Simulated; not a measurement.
# The band structure of AgPt₃

AgPt₃, cubic, space group Pm3̄m (No. 221); a = 3.900 Å. The bands below were computed with r²SCAN (a plane-wave cutoff of 500 eV and 10 × 10 × 10 k-points). Dots are the computed points. Zero is the Fermi level.

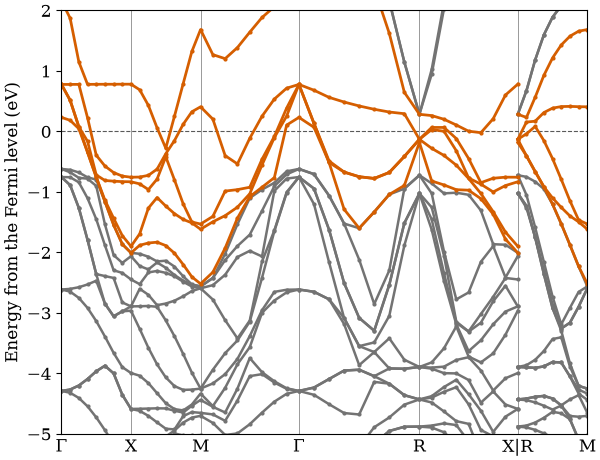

Five bands cross the Fermi level on these lines, so there is no gap. The lowest of them runs from −2.52 eV at M to 0.23 eV at Γ. Another, higher up, runs from −1.90 eV at X to 0.78 eV at Γ. No spin–orbit coupling is included, which for Pt changes the bands noticeably.

Cost of the run (SCF, states at listed k-points, bands and DOS, r2SCAN, AgPt3, 4 atoms, k-mesh 10×10×10, cutoff 500 eV, dense mesh 12×12×12): 4.1 s of wall time on 4 threads of AMD EPYC 9R45 (Zen 5), shared host.
